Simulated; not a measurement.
# Neighbours in CdTe, shell by shell

CdTe (space group P6₃mc, No. 186), with a = 4.524 Å and c = 7.428 Å. Cell and atoms were relaxed with LDA.

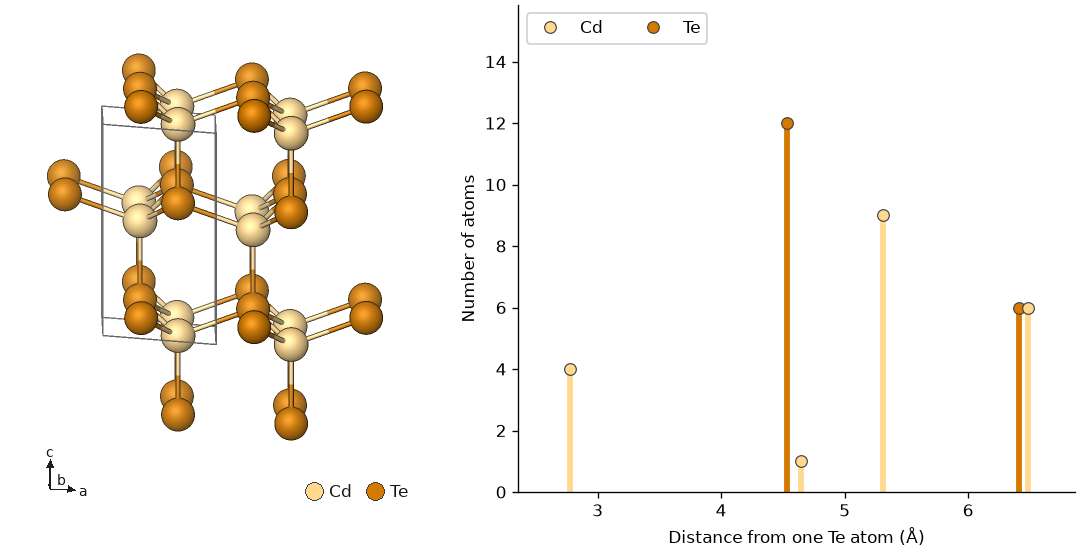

Counting outward from one Te, the atoms come in shells: 4 Cd at 2.78 Å, 12 Te at 4.53 Å, 1 Cd at 4.65 Å and 9 Cd at 5.31 Å. A pair distribution function has its peaks at these distances, each broadened by the atoms' motion. The nearest other Te atoms lie 4.53 Å away, 1.63 times as far as the first shell.

| distance (Å) | element | atoms |
| --- | --- | --- |
| 2.775 | Cd | 4 |
| 4.532 | Te | 12 |
| 4.649 | Cd | 1 |
| 5.309 | Cd | 9 |
| 6.410 | Te | 6 |
| 6.487 | Cd | 6 |

Run time: 26 s on 2 threads of Intel Xeon Platinum 8488C (Sapphire Rapids), shared host (cell relaxation, LDA, CdTe, 4 atoms, k-mesh 9×9×4, cutoff 420 eV).
